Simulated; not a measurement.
**PtSe2: single-point calculation**

System: PtSe2 (slab, 6 atoms in the cell).
Method: DFT PBE+D3(BJ), scalar-relativistic, plane waves, PAW, no spin polarisation.

The structure derives from an entry of the Crystallography Open Database. It belongs to a series of runs on one base structure; here: clean surface.

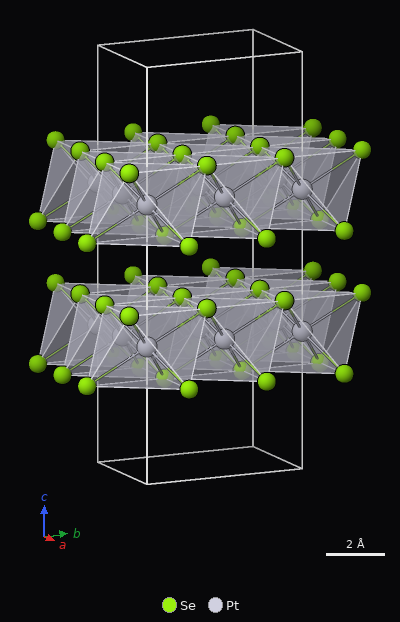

Fig. 1: The structure as given in the input (polyhedral view of the 2 × 2 repeat of the cell, with the vacuum cut short, seen slightly off an axis; polyhedra are completed across the faces of the cell).

Input file
```yaml
crystal:
  lattice:
    - [3.7240006, 0.0, 0.0]
    - [-1.8620003, 3.22507913, 0.0]
    - [0.0, 0.0, 27.5929998292]
  atoms:
    - { symbol: Se, position: [0.666666667, 0.333333333, 0.3615844759] }
    - { symbol: Pt, position: [0.0, 0.0, 0.409658433] }
    - { symbol: Se, position: [0.333333333, 0.666666666, 0.4566332238] }
    - { symbol: Se, position: [0.666666667, 0.333333333, 0.5433668045] }
    - { symbol: Pt, position: [0.0, 0.0, 0.5903415619] }
    - { symbol: Se, position: [0.333333333, 0.666666666, 0.638415501] }
basis:
  ecutwfc: 420.0
  fft_grid_basis: typed
kpoints:
  mp_grid: { grid: [21, 21, 1] }
hamiltonian:
  xc: pbe
  dispersion: d3bj
  pseudopotentials: { kind: paw }
scf:
  occupations: { method: gaussian, width: 0.05 }
output:
  forces: true
  eigenvalues: true
  band_densities:
    - { e_range: [-2.2, -1.4] }
    - { e_range: [-1.4, -0.8] }
    - { e_range: [-0.8, -0.45] }
    - { e_range: [-0.45, 0.0] }
    - { e_range: [0.0, 0.45] }
    - { e_range: [0.45, 0.8] }
    - { e_range: [0.8, 1.4] }
    - { e_range: [1.4, 2.0] }
  band_residual_tolerance: 1.0e-05
  write_potential: true
  elf: true
  write_density: true
  volumetric_format: npy
efield:
  axis: 3
  dipole_correction: true
  ramp_width: 0.04
checkpoint:
  read: start.run
  write: ck
  compress: false
  write_wavefunctions: false
  write_every: 100000
```

Machine: 2 threads of AMD EPYC 7571, 32 GiB of memory available, shared host.

Launched with:
```bash
dft run input.yaml --threads 2 --pin off --max-ram 4423MiB --backend cpu --events-out ev --progress --plain --runs-dir out
```

Log
```
Engine: dft, x86_64-unknown-linux-gnu
Pseudopotentials: kind: paw
Pseudopotential: Se, paw, valence charge 16, recommended cutoff 420 eV (normal), Se.paw
Pseudopotential: Pt, paw, valence charge 18, recommended cutoff 420 eV (normal), Pt.paw
Functional definition: PBE
  parameter kappa = 0.804
  parameter beta = 0.06672455060314922
  exchange = pbe_x(kappa = kappa, mu = beta*pi^2/3)
  correlation = pbe_c(beta = beta)
Crystal: 6 atoms, lattice volume = 331.397 Å³
Basis set: ecut = 420 eV, 6537 PW (Γ), exchange–correlation on 50×50×384 points (8 copies of the dense FFT grid, shifted against one another)
Bands: 60, of which v1, the nominal top of the filled ones, is band 50 counted from 1 (49 counted from 0)
Symmetry: 6 space group operations
k-points: 48 of 441 (time reversal used)
Non-local potential: Se, projectors of the file, l = 0: 2, l = 1: 2, l = 2: 3, l = 3: 1
Non-local potential: Pt, projectors of the file, l = 0: 3, l = 1: 2, l = 2: 2, l = 3: 1
PAW form: soft (Blöchl's): semilocal exchange-correlation on the pseudo side does not see the compensation charge
PAW one-centre angular grid: Se, 590 points (default); XC on 64 Gauss nodes
PAW one-centre angular grid: Pt, 590 points (default); XC on 64 Gauss nodes
Initial density: read from a saved state, or passed on in memory by an earlier SCF of this step, an earlier step, the calling program or the single point that the run made first
Stability of the state it starts from, as read at its close in the unpolarized treatment: not read negative (Ritz values of 1 − χ₀K, real part plus size of imaginary part, from 0.99 to 1.0, by its mixing steps under the symmetry group of the SCF that read it)
Initial wavefunctions: pseudopotential atomic-orbital guess
Functional: x = pbe(κ = 0.804, μ = 0.2195149727645171), c = pbe(β = 0.06672455060314922)
iter 1 solved again at ethr=1.19e-7 eV; its pass at ethr=3.10e-3 eV (dr2=1.19e-4 eV) is discarded
SCF iter   1: F=—  HF=-46926.926488 eV  |F-HF|=—  |Δ(HF+E_count)|=         —  Δρ=8.63e-5  dr2=2.74e-5  ethr=1.19e-7  p=-0.000 e·Å  D=-9.56e-7 V/Å  ΔV_dip=0.00 eV  dr2_dipole=3.13e-10  V_vac-E_F(+/−)=4.66/4.66 eV  ⟨swp⟩=4.3  Hψ=21761  notcnv=0
efield: sawtooth ramp at fractional position 0.9800 (handed on by an earlier solve), width 0.0400; the density the first Hamiltonian is built on has a dipole p = -0.000 e·Å; the dipole correction subtracts the counter field D = -9.56e-7 V/Å, which shifts the + side's vacuum level by +0.00 eV against the − side's; the planar-averaged density in the ramp window peaks in size at 1.3e-5 e/Å³
preconditioner: auto → Resta (q_TF=auto, 2.234 Å⁻¹)  ε∞=3.0  [insulator: Δε(μ)=0.283 eV  Ē_g=9.604 eV  σ=0.050 eV  W_gap=1.00  n_scr=72 (ndim 8)  ℏωp=13.5 eV  f_vac=0.615  D(μ)=0.00/eV (n_scr^D=0)  ε∞_Penn≈3.0  vacuum switching on, ρ_ref=6.7e-3 e/Å³]
SCF iter   2: F=—  HF=-46926.926700 eV  |F-HF|=—  |Δ(HF+E_count)|=   2.12e-4  Δρ=4.10e-5  dr2=9.10e-6  ethr=2.74e-8  p=0.000 e·Å  D=2.20e-6 V/Å  ΔV_dip=-0.00 eV  dr2_dipole=2.12e-9  V_vac-E_F(+/−)=4.66/4.66 eV  ⟨swp⟩=2.0  Hψ=3782  notcnv=0
SCF iter   3: F=—  HF=-46926.926699 eV  |F-HF|=—  |Δ(HF+E_count)|=   1.33e-6  Δρ=2.18e-5  dr2=2.06e-6  ethr=9.10e-9  p=-0.000 e·Å  D=-3.86e-6 V/Å  ΔV_dip=0.00 eV  dr2_dipole=6.76e-9  V_vac-E_F(+/−)=4.66/4.66 eV  ⟨swp⟩=2.0  Hψ=3622  notcnv=0
SCF iter   4: F=—  HF=-46926.926699 eV  |F-HF|=—  |Δ(HF+E_count)|=   5.86e-8  Δρ=1.39e-5  dr2=3.63e-6  ethr=2.06e-9  p=0.000 e·Å  D=2.07e-5 V/Å  ΔV_dip=-0.00 eV  dr2_dipole=1.97e-7  V_vac-E_F(+/−)=4.67/4.67 eV  ⟨swp⟩=2.0  Hψ=3845  notcnv=0
SCF iter   5: F=—  HF=-46926.926699 eV  |F-HF|=—  |Δ(HF+E_count)|=   2.92e-7  Δρ=3.78e-6  dr2=1.44e-7  ethr=2.06e-9  p=-0.000 e·Å  D=-7.12e-6 V/Å  ΔV_dip=0.00 eV  dr2_dipole=2.29e-8  V_vac-E_F(+/−)=4.67/4.67 eV  ⟨swp⟩=1.9  Hψ=3043  notcnv=0
SCF iter   6: F=—  HF=-46926.926699 eV  |F-HF|=—  |Δ(HF+E_count)|=   2.10e-8  Δρ=2.87e-6  dr2=1.43e-7  ethr=1.00e-10  p=0.000 e·Å  D=1.03e-5 V/Å  ΔV_dip=-0.00 eV  dr2_dipole=4.82e-8  V_vac-E_F(+/−)=4.67/4.67 eV  ⟨swp⟩=21.1  Hψ=22456  notcnv=0
SCF iter   7: F=-46926.926699 eV  HF=-46926.926699 eV  |F-HF|=9.24e-10  |Δ(HF+E_count)|=   1.06e-8  Δρ=8.57e-7  dr2=3.75e-9  ethr=1.00e-10  p=0.000 e·Å  D=9.23e-7 V/Å  ΔV_dip=-0.00 eV  dr2_dipole=3.89e-10  V_vac-E_F(+/−)=4.67/4.67 eV  ⟨swp⟩=15.1  Hψ=19474  notcnv=0
SCF 1 converged in 7 iterations: F = -46926.926699 eV  dr2 = 3.75e-9
  greatest PAW one-centre occupation: 1.000 electrons in one spin orbital (limit 2), on the Pt atom at site 4 (counted from 0), in its partial waves of l = 0
```

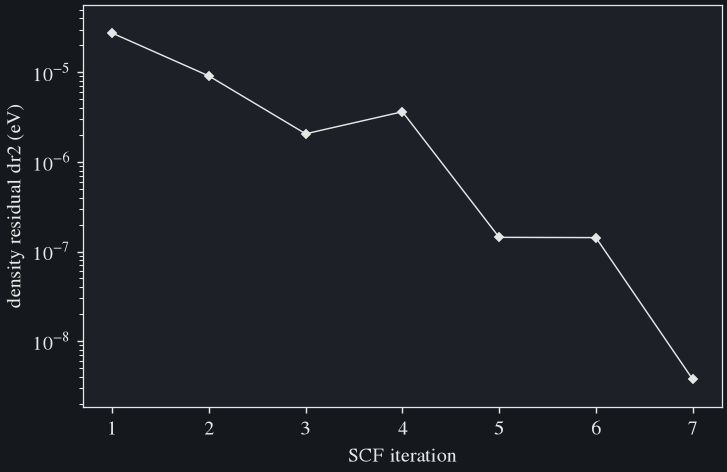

Fig. 2: Convergence of the self-consistent field: density residual dr2 against the SCF iteration. The residual falls almost steadily, with no more than small rises.

```
NSCF: frozen V_eff on 46 k-points
efield: sawtooth ramp at fractional position 0.9800 (kept from the solve that this one continues, or follows in the run), width 0.0400; the density the first Hamiltonian is built on has a dipole p = 0.000 e·Å; the dipole correction subtracts the counter field D = 9.23e-7 V/Å, which shifts the + side's vacuum level by -0.00 eV against the − side's; the planar-averaged density in the ramp window peaks in size at 1.3e-5 e/Å³
WARN: The input density's exchange-correlation potential varies sharply where the density is thin. Do not read a vacuum level from v_tot or v_xc, or from such a field of the output density. On a cell that repeats whose density bears no net charge and no dipole along the vacuum's axis use v_es (v_loc + v_h of the components); under efield.dipole_correction with no amplitude use v_es + v_field, which holds any external_charges[].barrier, or the levels of the report's work_function block, which leave it out; under a non-zero efield.amplitude the vacuum is tilted and has no level; on a cell that repeats and bears such a dipole with no correction it is tilted too, and efield.dipole_correction with no amplitude gives each side of its ramp a level where efield: is served; in a cell that repeats whose density bears a net charge (total_charge, or a fill off its count) it is curved and has none; of a slab under crystal.periodic whose density bears no net charge use v_es, which has a level on each side, short of where the two are joined; of another it falls or rises all the way out and has none; of a slab beside external_charges read slab_vacuum_level instead, which it has where they leave it neutral. The grid or the basis barely resolves most such structure, and the values can differ between equally converged runs; as a rule a tighter scf.convergence.dr2_threshold does not remove it. Where the density itself ripples (under the LDA too) a higher basis.ecutwfc lessens it. The files hold the spikes' plane waves up to the density's cutoff. Files: v_tot and the like, and their columns of v_z.tsv (output.write_potential); v_xc and the like, and their columns of v_comp_z.tsv (output.write_potential_components); where files of the output density stand in their place, no point of their own thin density is over the threshold below, and this is of outcome.potential() and, of a run that writes arrays (npy), the arrays of these names. Measured: with its Gaussian average of σ = 0.25 Å subtracted twice, the exchange-correlation potential is over 0.1 eV at 6 of the grid points where the equally averaged density (valence and model cores) is under 1e-3 e/Å³, and 0.145 eV at the most among them, at an averaged density of 1.1e-7 e/Å³. See output.write_potential in the manual, Limitations
SCF converged after 7 iterations
Free energy (F): -46926.926699 eV
Harris-Foulkes:  -46926.926699 eV  (|F-HF|=9.24e-10)
Internal energy: -46926.926698 eV  (E = F + TS)
E sigma→0 (E₀):  -46926.926699 eV
Entropy (-TS):   -0.000000 eV (-0.000 meV/atom)
Fermi energy:    1.915840 eV
Dipole field:    D = -0.000020 V/Å  (p = -0.000036 e·Å, saw-weighted, corrected)
Work function:   Φ+ = 4.6656 eV   Φ− = 4.6651 eV
Levels:          The Fermi level and band energies are counted from a zero that moves with the ramp; work functions are not
--- Per-component energies (eV) ---
  E_band       = -3045.494287
  E_kinetic    = 1748.100476
  E_local      = -162241.844582  (includes V_loc(G=0)·N_el)
  E_nonlocal   = -1981.264693
  E_hartree    = 80067.342044
  E_xc         = -940.567866
  E_vxc        = -998.689865  (∫ρ·V_xc dr)
  E_paw        = -26555.700948  (= ΣΔE_a)
  E_vpaw       = 293.522420  (= ΣTr[D̂ρ^β])
  E_aug_tail   = -0.002007  (compensation charges beyond the density's cutoff)
  E_efield     = 0.000000  (sawtooth field / dipole correction)
  E_vefield    = 0.000000  (∫n·V_field dr)
  E_ewald      = 62979.321865
  E_disp       = -2.310988  (pairwise vdW)
  E_smearing   = -0.000000  (= −TS)
  E_closure    = 0.000000  (closes the sum)
  Σ components = -46926.926699   (vs F -46926.926699, Δ=0.00e0)
--- Forces (eV/Å), atoms counted from 1 ---
  atom   1  Se    -0.00000000    -0.00000000    -0.00484210
  atom   2  Pt     0.00000000     0.00000000     0.01992484
  atom   3  Se     0.00000000     0.00000000    -0.00427564
  atom   4  Se    -0.00000000    -0.00000000     0.00426209
  atom   5  Pt    -0.00000000    -0.00000000    -0.01992275
  atom   6  Se    -0.00000000     0.00000000     0.00485612
  max |Σ_I F_I| component: 2.56e-6 eV/Å
--- Band table (eV; the first three rows and the last of 48) ---
  k-point 0: bands = ["-97.5668", "-97.5668", "-51.7952", "-51.7952", "-51.7952", "-51.7952", "-51.7399", "-51.7399", "-46.6638", "-46.6638", "-46.6635", "-46.6635", "-46.6479", "-46.6479", "-46.6458", "-46.6458", "-46.6400", "-46.6395", "-46.4531", "-46.4531", "-46.4530", "-46.4530", "-46.4208", "-46.4208", "-46.4208", "-46.4208", "-46.4085", "-46.4084", "-13.5171", "-13.0546", "-11.7263", "-11.1236", "-4.8198", "-4.2814", "-4.2814", "-4.2431", "-4.2431", "-3.8117", "-2.0098", "-2.0098", "-1.9911", "-1.9911", "-0.7652", "-0.3294", "-0.1711", "0.5900", "0.5900", "0.8915", "0.8915", "1.4964", "3.4926", "3.4926", "3.9985", "3.9985", "5.5602", "5.8015", "6.0378", "6.5669", "6.6025", "7.1517"]
  k-point 1: bands = ["-97.5668", "-97.5668", "-51.7954", "-51.7954", "-51.7953", "-51.7952", "-51.7399", "-51.7398", "-46.6638", "-46.6638", "-46.6635", "-46.6635", "-46.6479", "-46.6479", "-46.6458", "-46.6458", "-46.6400", "-46.6395", "-46.4531", "-46.4531", "-46.4530", "-46.4530", "-46.4208", "-46.4208", "-46.4208", "-46.4208", "-46.4085", "-46.4084", "-13.4927", "-13.0304", "-11.7229", "-11.1296", "-4.8059", "-4.2884", "-4.2677", "-4.2452", "-4.2271", "-3.7794", "-2.0477", "-2.0330", "-2.0215", "-2.0084", "-0.7737", "-0.4440", "-0.1805", "0.5321", "0.5925", "0.8499", "0.8967", "1.6224", "3.3203", "3.4461", "3.8198", "3.9699", "5.6583", "5.9127", "6.1598", "6.6347", "6.7600", "7.2009"]
  k-point 2: bands = ["-97.5668", "-97.5668", "-51.7961", "-51.7960", "-51.7954", "-51.7954", "-51.7398", "-51.7398", "-46.6638", "-46.6638", "-46.6635", "-46.6634", "-46.6479", "-46.6479", "-46.6458", "-46.6457", "-46.6400", "-46.6395", "-46.4531", "-46.4531", "-46.4530", "-46.4530", "-46.4209", "-46.4208", "-46.4208", "-46.4208", "-46.4085", "-46.4084", "-13.4203", "-12.9591", "-11.7127", "-11.1474", "-4.7716", "-4.2987", "-4.2388", "-4.2278", "-4.1807", "-3.6949", "-2.1733", "-2.1204", "-2.0939", "-2.0552", "-0.8670", "-0.7219", "-0.1525", "0.4821", "0.5885", "0.7599", "0.9027", "1.7755", "3.0037", "3.3301", "3.3899", "3.8930", "5.9015", "6.0814", "6.5426", "6.7909", "7.0934", "7.2878"]
  k-point 47: bands = ["-97.5666", "-97.5665", "-51.8024", "-51.8024", "-51.8023", "-51.8023", "-51.7391", "-51.7391", "-46.6637", "-46.6637", "-46.6637", "-46.6628", "-46.6487", "-46.6466", "-46.6465", "-46.6456", "-46.6394", "-46.6394", "-46.4531", "-46.4530", "-46.4527", "-46.4527", "-46.4211", "-46.4211", "-46.4205", "-46.4205", "-46.4082", "-46.4081", "-11.7340", "-11.7339", "-11.4555", "-11.4555", "-4.7239", "-4.3528", "-4.3528", "-4.2787", "-3.9653", "-3.9652", "-2.6518", "-2.6518", "-2.5533", "-2.5533", "-1.8990", "-1.6840", "-1.6720", "-1.0103", "-0.3974", "-0.3974", "0.0435", "0.0435", "2.2277", "2.2277", "3.3548", "3.3548", "6.3225", "7.6322", "9.0293", "9.0293", "9.6281", "9.7411"]
--- Band densities, each state counted as filled ---
  window                                       electrons  max residual (eV)  cut levels
  e_range: [-2.2, -1.4]                         4.512472             2.0e-9           0
  e_range: [-1.4, -0.8]                         1.977324             3.2e-9           0
  e_range: [-0.8, -0.45]                        0.272109             1.4e-9           0
  e_range: [-0.45, 0]                           0.195011             3.5e-9           0
  e_range: [0, 0.45]                            1.079365             3.4e-6           0
  e_range: [0.45, 0.8]                          1.170068             3.5e-6           0
  e_range: [0.8, 1.4]                           3.074830             3.5e-6           0
  e_range: [1.4, 2]                             2.639456             3.8e-6           0
```

File band_densities.tsv
```
# window	n_electrons	max_residual_ev	n_cut_levels
# fermi_ev = 1.915840
# range_zeros_ev = 1.915840
# range_zeros_ev: from where a range's energies are measured, in spin up and in spin down where the run solves two channels
e_range_-2.2_-1.4	4.512472	1.978e-9	0
e_range_-1.4_-0.8	1.977324	3.218e-9	0
e_range_-0.8_-0.45	0.272109	1.442e-9	0
e_range_-0.45_0	0.195011	3.479e-9	0
e_range_0_0.45	1.079365	3.368e-6	0
e_range_0.45_0.8	1.170068	3.459e-6	0
e_range_0.8_1.4	3.074830	3.524e-6	0
e_range_1.4_2	2.639456	3.826e-6	0
```

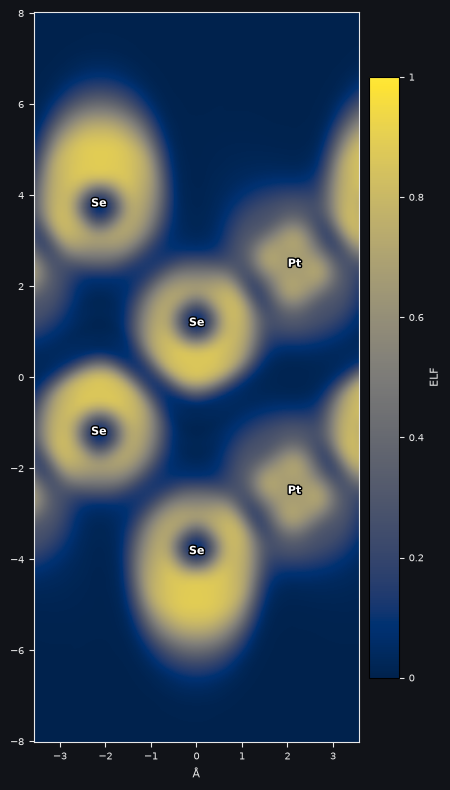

Fig. 3: Electron localisation function on the (110) plane of the calculation cell, a cut from vacuum to vacuum. Atoms in the plane: Se and Pt. Pt–Se (2.53 Å): the ELF is about 0.50 at the midpoint. The strong features right at Pt lie inside the PAW spheres (semicore, d or f shells) and say nothing about bonding. The fields are those of the smooth PAW valence density.

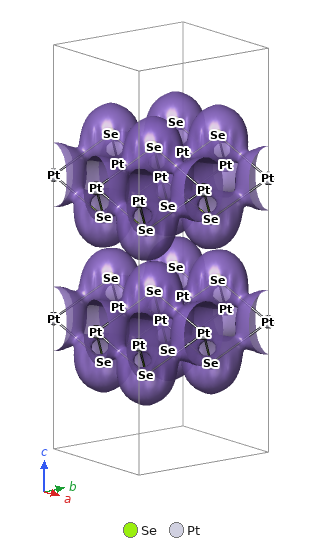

Fig. 4: Isosurface of the valence electron density at 0.5 e/Å³ (purple), seen slightly off an axis. Sticks mark near contacts. At this value the density is joined into sheets; it holds about 85 % of the electrons treated as valence (semicore included). On the grid the lowest density along these lines, outside the cores, is 0.58 e/Å³ (Pt–Se, 2.51 Å).

Key numbers

- outcome: converged
- electrons treated: 100
- free energy: −46926.9267 eV
- work function, top face: 4.67 eV
- work function, bottom face: 4.67 eV
- Fermi energy: 1.916 eV
- gap on the k-point mesh: 0.28 eV
- work function (upper face): 4.67 eV
- largest force (length of the vector): 0.020 eV/Å
- wall time: 4.6 min (CPU time 9 min)
- peak memory: 1.2 GiB

Notes

Notes on the run: the exchange-correlation potential is rough where the density is thin. Spin–orbit coupling is left out, which matters for Pt.
